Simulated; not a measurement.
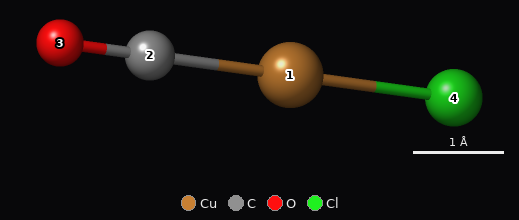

**Figure 1.** The starting structure (ball-and-stick view, seen at a tilt; atoms are numbered from 1 in the order of the input). Sticks mark near contacts. Bond lengths as drawn: Cl–Cu 2.06 Å, C–Cu 1.77 Å and C–O 1.13 Å.

Run report: CClCuO, molecular dynamics

System: CClCuO (Cu(CO)Cl).
Method: RKS r2SCAN/6-31G*.

The geometry comes from this level: r2SCAN-D4/def2-TZVP. Figures and captions count atoms from 1; the log counts them from 0 in places.

### The program's output
```
Functional definition: r2SCAN
  name "r2SCAN"
  cite "Furness, Kaplan, Ning, Perdew & Sun, J. Phys. Chem. Lett. 11, 8208 (2020) doi:10.1021/acs.jpclett.0c02405"
  cite "Furness, Kaplan, Ning, Perdew & Sun, J. Phys. Chem. Lett. 11, 9248 (2020) doi:10.1021/acs.jpclett.0c03077"
  parent r2scan
  parameter k0 = 0.174
  parameter k1 = 0.065
  parameter a1 = 4.9479
  exchange = r2scan_x(k0 = k0, k1 = k1, a1 = a1)
  correlation = r2scan_c
these checks for a lower state are left out or cut short: starts
883 factors; their error is unknown
mean field evaluation 1: about -60236.2570 eV, gradient 3.2e1 eV
mean field evaluation 2: about -60230.2393 eV, gradient 7.3e1 eV
mean field evaluation 4: about -60237.5688 eV, gradient 2.1e1 eV
mean field evaluation 8: about -60238.2054 eV, gradient 1.8e-1 eV
mean field evaluation 16: about -60238.1876 eV, gradient 2.1e-4 eV
mean field -60238.18756801 eV, -2213.7125622142 hartree, gradient 4.1e-5 eV, S^2 0.000000; 0 other end points of the search recorded, 0 dependent functions left out
the calculation of the forces begins
reference -60238.18758004 eV, -2213.7125626564 hartree; 30, 30 occupied and 55, 55 virtual orbitals, 883 factors
md step     0: t =     0.00 fs  T =   500.0 K  F+E_penalty+E_count = -60238.18756801 eV  E_kin = 0.129260 eV  conserved = -60238.05830801 eV  (27 SCF iters)
these checks for a lower state are left out or cut short: starts, cluster_reference, orbital_swaps, neighbouring_geometries, increment
883 factors; their error is unknown
mean field -60238.18833525 eV, -2213.7125904101 hartree, gradient 1.7e-5 eV, S^2 0.000000; 0 other end points of the search recorded, 0 dependent functions left out
[... from here on the field's lines of each further geometry are left out, up to the last ...]
md step     1: t =     1.00 fs  T =   504.0 K  F+E_penalty+E_count = -60238.18833525 eV  E_kin = 0.130307 eV  conserved = -60238.05802867 eV  (33 SCF iters)
md step     2: t =     2.00 fs  T =   546.1 K  F+E_penalty+E_count = -60238.19950971 eV  E_kin = 0.141188 eV  conserved = -60238.05832108 eV  (33 SCF iters)
md step     3: t =     3.00 fs  T =   609.9 K  F+E_penalty+E_count = -60238.21665450 eV  E_kin = 0.157669 eV  conserved = -60238.05898164 eV  (33 SCF iters)
md step     4: t =     4.00 fs  T =   658.3 K  F+E_penalty+E_count = -60238.22974419 eV  E_kin = 0.170197 eV  conserved = -60238.05953253 eV  (32 SCF iters)
md step     5: t =     5.00 fs  T =   660.0 K  F+E_penalty+E_count = -60238.23029594 eV  E_kin = 0.170630 eV  conserved = -60238.05962923 eV  (32 SCF iters)
md step     6: t =     6.00 fs  T =   608.7 K  F+E_penalty+E_count = -60238.21669793 eV  E_kin = 0.157365 eV  conserved = -60238.05926502 eV  (33 SCF iters)
md step     7: t =     7.00 fs  T =   525.0 K  F+E_penalty+E_count = -60238.19451660 eV  E_kin = 0.135731 eV  conserved = -60238.05868449 eV  (33 SCF iters)
md step     8: t =     8.00 fs  T =   442.7 K  F+E_penalty+E_count = -60238.17277412 eV  E_kin = 0.114435 eV  conserved = -60238.05820729 eV  (33 SCF iters)
md step     9: t =     9.00 fs  T =   389.5 K  F+E_penalty+E_count = -60238.15892408 eV  E_kin = 0.100690 eV  conserved = -60238.05807823 eV  (33 SCF iters)
md step    10: t =    10.00 fs  T =   373.0 K  F+E_penalty+E_count = -60238.15498171 eV  E_kin = 0.096434 eV  conserved = -60238.05837522 eV  (34 SCF iters)
md step    11: t =    11.00 fs  T =   376.0 K  F+E_penalty+E_count = -60238.15634866 eV  E_kin = 0.097201 eV  conserved = -60238.05896283 eV  (33 SCF iters)
md step    12: t =    12.00 fs  T =   365.1 K  F+E_penalty+E_count = -60238.15408508 eV  E_kin = 0.094394 eV  conserved = -60238.05949878 eV  (34 SCF iters)
md step    13: t =    13.00 fs  T =   311.7 K  F+E_penalty+E_count = -60238.14033640 eV  E_kin = 0.080571 eV  conserved = -60238.05957089 eV  (34 SCF iters)
md step    14: t =    14.00 fs  T =   214.2 K  F+E_penalty+E_count = -60238.11455841 eV  E_kin = 0.055372 eV  conserved = -60238.05899535 eV  (34 SCF iters)
the calculation of the forces begins
reference -60238.08595603 eV, -2213.7088280429 hartree; 30, 30 occupied and 55, 55 virtual orbitals, 883 factors
these checks for a lower state are left out or cut short: starts
883 factors; their error is unknown
mean field -60238.08594386 eV, -2213.7088275955 hartree, gradient 1.7e-5 eV, S^2 0.000000; 0 other end points of the search recorded, 0 dependent functions left out
the calculation of the forces begins
reference -60238.08595603 eV, -2213.7088280429 hartree; 30, 30 occupied and 55, 55 virtual orbitals, 883 factors
md step    15: t =    15.00 fs  T =   107.0 K  F+E_penalty+E_count = -60238.08594386 eV  E_kin = 0.027658 eV  conserved = -60238.05810082 eV  (13 SCF iters)
```

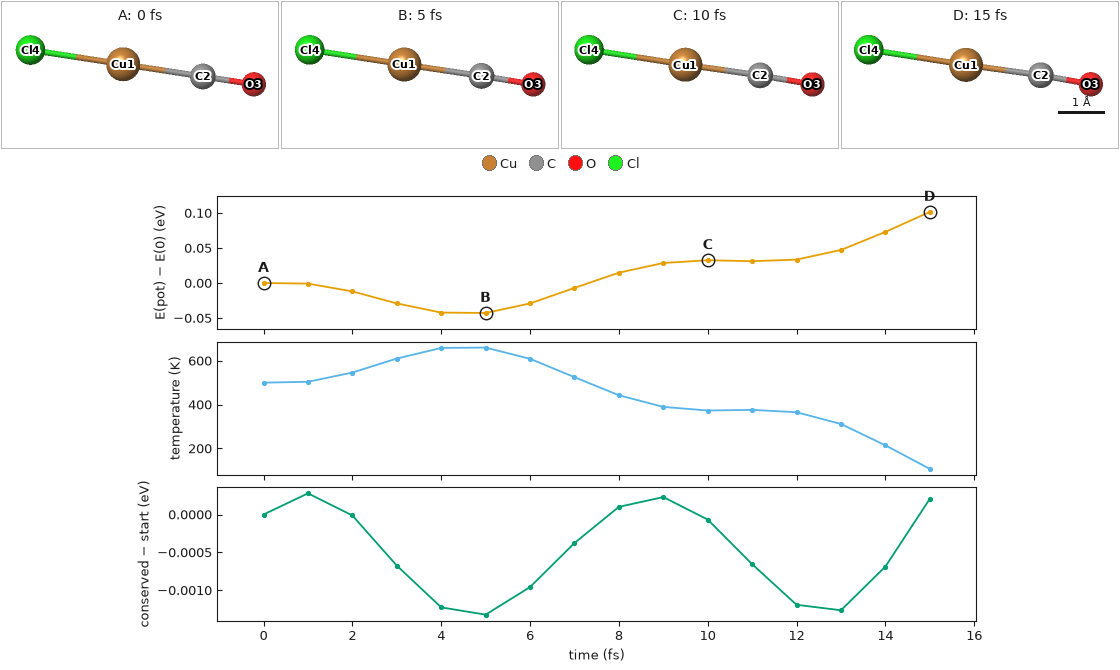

**Figure 2.** Frames of the molecular dynamics (ball-and-stick, seen at an oblique angle) above the curves, on which the letters mark them. The trajectory kept here has 16 frames over 15 fs. The temperature starts at 500 K, ranges from 107 to 660 K and averages 322 K over the second half. The potential energy ends 0.102 eV above its first value. The conserved quantity stays within 0.0016 eV. After an unweighted best fit of the last frame on the first, the root-mean-square displacement is 0.05 Å, and Cu1 has moved furthest (0.09 Å).

```
Total energy: -60238.08595603 eV, -2213.7088280429 hartree
Atom 0 at    -0.006978     0.001367    -0.598226 Å, force     0.043021     0.004441    -2.701362 eV/Å
Atom 1 at     0.030015    -0.004146     1.057859 Å, force     0.003993     0.003177    -2.501003 eV/Å
Atom 2 at     0.005475    -0.004618     2.178232 Å, force    -0.033410    -0.004493     3.846382 eV/Å
Atom 3 at    -0.015901     0.007843    -2.761839 Å, force    -0.013603    -0.003125     1.355984 eV/Å
Dipole moment:     0.002616    -0.002405     0.765198 e Å
Checks for a lower state left out: starts
```

### Trajectory as extended XYZ (Å, eV, eV/Å), 16 frames, from step=0 to step=15
```
4
Properties=species:S:1:pos:R:3:forces:R:3 step=0 time_fs=0.0 energy=-60238.18757 temperature=500.0
Cu   -0.0042    0.0019   -0.6537    0.0075  -0.0032   1.1739
C     0.0070   -0.0030    1.1180   -0.0211   0.0091  -3.3019
O     0.0142   -0.0062    2.2515    0.0119  -0.0052   1.8644
Cl   -0.0170    0.0073   -2.7158    0.0016  -0.0007   0.2636
4
Properties=species:S:1:pos:R:3:forces:R:3 step=1 time_fs=1.0 energy=-60238.18833 temperature=504.0
Cu   -0.0044    0.0018   -0.6494    0.0130  -0.0029   0.9352
C     0.0088   -0.0031    1.1156   -0.0266   0.0099  -3.5527
O     0.0135   -0.0060    2.2463    0.0128  -0.0061   2.2318
Cl   -0.0169    0.0073   -2.7204    0.0008  -0.0009   0.3856
4
Properties=species:S:1:pos:R:3:forces:R:3 step=2 time_fs=2.0 energy=-60238.19951 temperature=546.1
Cu   -0.0046    0.0018   -0.6449    0.0178  -0.0025   0.6507
C     0.0105   -0.0031    1.1103   -0.0287   0.0091  -3.2171
O     0.0129   -0.0059    2.2425    0.0109  -0.0054   2.0652
Cl   -0.0168    0.0073   -2.7249    0.0000  -0.0012   0.5013
4
Properties=species:S:1:pos:R:3:forces:R:3 step=3 time_fs=3.0 energy=-60238.21665 temperature=609.9
Cu   -0.0048    0.0018   -0.6404    0.0218  -0.0019   0.3158
C     0.0123   -0.0032    1.1024   -0.0307   0.0071  -2.3514
O     0.0122   -0.0058    2.2399    0.0099  -0.0038   1.4252
Cl   -0.0168    0.0074   -2.7292   -0.0009  -0.0014   0.6104
4
Properties=species:S:1:pos:R:3:forces:R:3 step=4 time_fs=4.0 energy=-60238.22974 temperature=658.3
Cu   -0.0050    0.0017   -0.6357    0.0247  -0.0011  -0.0674
C     0.0140   -0.0033    1.0926   -0.0349   0.0045  -1.1330
O     0.0115   -0.0057    2.2382    0.0120  -0.0017   0.4873
Cl   -0.0167    0.0074   -2.7334   -0.0019  -0.0016   0.7131
4
Properties=species:S:1:pos:R:3:forces:R:3 step=5 time_fs=5.0 energy=-60238.23030 temperature=660.0
Cu   -0.0052    0.0017   -0.6311    0.0265  -0.0001  -0.4886
C     0.0157   -0.0034    1.0819   -0.0419   0.0018   0.2096
O     0.0109   -0.0056    2.2367    0.0183   0.0002  -0.5301
Cl   -0.0166    0.0075   -2.7374   -0.0028  -0.0019   0.8091
4
Properties=species:S:1:pos:R:3:forces:R:3 step=6 time_fs=6.0 energy=-60238.21670 temperature=608.7
Cu   -0.0054    0.0017   -0.6266    0.0271   0.0009  -0.9297
C     0.0174   -0.0035    1.0714   -0.0511  -0.0004   1.4650
O     0.0102   -0.0055    2.2350    0.0278   0.0015  -1.4333
Cl   -0.0165    0.0075   -2.7412   -0.0039  -0.0021   0.8981
4
Properties=species:S:1:pos:R:3:forces:R:3 step=7 time_fs=7.0 energy=-60238.19452 temperature=525.0
Cu   -0.0056    0.0016   -0.6222    0.0270   0.0020  -1.3643
C     0.0190   -0.0035    1.0621   -0.0607  -0.0019   2.4688
O     0.0096   -0.0054    2.2323    0.0386   0.0022  -2.0842
Cl   -0.0164    0.0076   -2.7447   -0.0049  -0.0022   0.9798
4
Properties=species:S:1:pos:R:3:forces:R:3 step=8 time_fs=8.0 energy=-60238.17277 temperature=442.7
Cu   -0.0058    0.0016   -0.6180    0.0265   0.0029  -1.7612
C     0.0205   -0.0036    1.0548   -0.0689  -0.0027   3.1069
O     0.0090   -0.0053    2.2284    0.0484   0.0022  -2.3995
Cl   -0.0164    0.0076   -2.7480   -0.0060  -0.0024   1.0538
4
Properties=species:S:1:pos:R:3:forces:R:3 step=9 time_fs=9.0 energy=-60238.15892 temperature=389.5
Cu   -0.0060    0.0016   -0.6141    0.0263   0.0038  -2.0933
C     0.0220   -0.0037    1.0499   -0.0743  -0.0028   3.3094
O     0.0084   -0.0052    2.2231    0.0550   0.0016  -2.3361
Cl   -0.0163    0.0076   -2.7509   -0.0071  -0.0026   1.1200
4
Properties=species:S:1:pos:R:3:forces:R:3 step=10 time_fs=10.0 energy=-60238.15498 temperature=373.0
Cu   -0.0062    0.0015   -0.6105    0.0270   0.0043  -2.3434
C     0.0235   -0.0038    1.0477   -0.0751  -0.0021   3.0431
O     0.0078   -0.0051    2.2164    0.0563   0.0005  -1.8781
Cl   -0.0162    0.0077   -2.7536   -0.0082  -0.0027   1.1784
4
Properties=species:S:1:pos:R:3:forces:R:3 step=11 time_fs=11.0 energy=-60238.15635 temperature=376.0
Cu   -0.0063    0.0015   -0.6073    0.0288   0.0046  -2.5080
C     0.0249   -0.0038    1.0480   -0.0698  -0.0010   2.3168
O     0.0073   -0.0050    2.2085    0.0503  -0.0009  -1.0378
Cl   -0.0162    0.0077   -2.7559   -0.0093  -0.0028   1.2290
4
Properties=species:S:1:pos:R:3:forces:R:3 step=12 time_fs=12.0 energy=-60238.15409 temperature=365.1
Cu   -0.0065    0.0015   -0.6044    0.0317   0.0047  -2.5991
C     0.0262   -0.0039    1.0501   -0.0576   0.0005   1.2007
O     0.0068   -0.0049    2.2000    0.0362  -0.0023   0.1265
Cl   -0.0161    0.0077   -2.7579   -0.0104  -0.0029   1.2719
4
Properties=species:S:1:pos:R:3:forces:R:3 step=13 time_fs=13.0 energy=-60238.14034 temperature=311.7
Cu   -0.0067    0.0014   -0.6019    0.0355   0.0047  -2.6411
C     0.0275   -0.0040    1.0531   -0.0389   0.0018  -0.1510
O     0.0064   -0.0048    2.1916    0.0149  -0.0035   1.4850
Cl   -0.0160    0.0078   -2.7596   -0.0115  -0.0030   1.3072
4
Properties=species:S:1:pos:R:3:forces:R:3 step=14 time_fs=14.0 energy=-60238.11456 temperature=214.2
Cu   -0.0068    0.0014   -0.5999    0.0395   0.0045  -2.6651
C     0.0288   -0.0041    1.0561   -0.0167   0.0028  -1.4893
O     0.0059   -0.0047    2.1841   -0.0103  -0.0043   2.8193
Cl   -0.0160    0.0078   -2.7609   -0.0125  -0.0031   1.3351
4
Properties=species:S:1:pos:R:3:forces:R:3 step=15 time_fs=15.0 energy=-60238.08594 temperature=107.0
Cu   -0.0070    0.0014   -0.5982    0.0430   0.0044  -2.7014
C     0.0300   -0.0041    1.0579    0.0040   0.0032  -2.5010
O     0.0055   -0.0046    2.1782   -0.0334  -0.0045   3.8464
Cl   -0.0159    0.0078   -2.7618   -0.0136  -0.0031   1.3560
```

This output came from the following input.

### Input
```yaml
crystal:
  periodic: [false, false, false]
  atoms:
    - {symbol: Cu, position_ang: [-0.004215, 0.001854, -0.653722]}
    - {symbol: C, position_ang: [0.006986, -0.002962, 1.118017]}
    - {symbol: O, position_ang: [0.014233, -0.006153, 2.251527]}
    - {symbol: Cl, position_ang: [-0.017003, 0.007261, -2.715822]}
basis:
  gaussian: {orbitals: "6-31G*"}
hamiltonian: {xc: {name: r2SCAN}}
md: {timestep: 1 fs, n_steps: 15, ensemble: nvt_nose_hoover, temperature: 500, initial_velocities: maxwell_boltzmann, seed: 34}
scf: {omitted_lower_state_checks: [starts]}
```

Command:
```bash
dft run in.yaml --threads 4 --pin off --events-out ev --progress --plain --max-ram 3916MiB
```

### Summary

| quantity | value |
| --- | --- |
| outcome | finished |
| mean temperature over the second half | 322 K |
| trajectory | 15 steps, 15 fs |
| ensemble | nvt_nose_hoover |
| temperature in the input | 500 K |
| time step | 1 fs |
| potential energy (last step) | −60238.0860 eV |
| SCF solution under orbital rotations (last step) | stable |
| largest force (length of the vector) (last step) | 3.847 eV/Å |
| dipole moment (last step) | 3.68 D |
| hardware | 4 threads of Arm Neoverse V2, 23 GiB of memory available, shared host |
| wall time | 25 s (CPU time 92 s) |
| peak memory | 0.28 GiB |

### Remarks

So short a trajectory is not equilibrated. The temperature stays far from the 500 K of the thermostat over the second half: the run isn't equilibrated.
